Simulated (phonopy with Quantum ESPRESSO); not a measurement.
# Atomic motion in the optical modes of ScF₃

ScF₃, cubic, space group Pm3̄m (No. 221); a = 3.973 Å. Drawn are three of the zone-centre modes. The arrows give direction and relative size of each atom's displacement. Modes computed with LDA in Quantum ESPRESSO and phonopy from the forces in 1 × 1 × 1 supercells with displaced atoms (6 × 6 × 6 k-points for the unit cell).

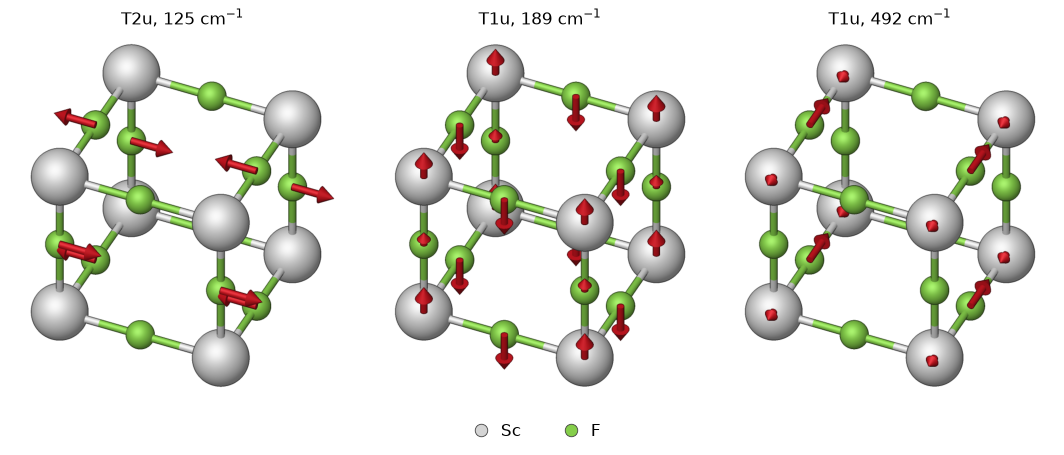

- The T2u mode at 125 cm⁻¹ is threefold, so the motion can also point elsewhere; in it only F atoms move.
- The T1u mode at 189 cm⁻¹ is threefold, so the motion can also point elsewhere; in it F has 64 % of the kinetic energy.
- The T1u mode at 492 cm⁻¹ is threefold, so the motion can also point elsewhere; in it F has 80 % of the kinetic energy.

Cost of the run (Quantum ESPRESSO, forces on displaced supercells, LDA, ScF3, 4 atoms, k-mesh 6×6×6, supercell 1×1×1): 10 s of wall time on 4 threads of AMD EPYC 9R45 (Zen 5), shared host.

[This study's Quantum ESPRESSO runs used version 7.5.]
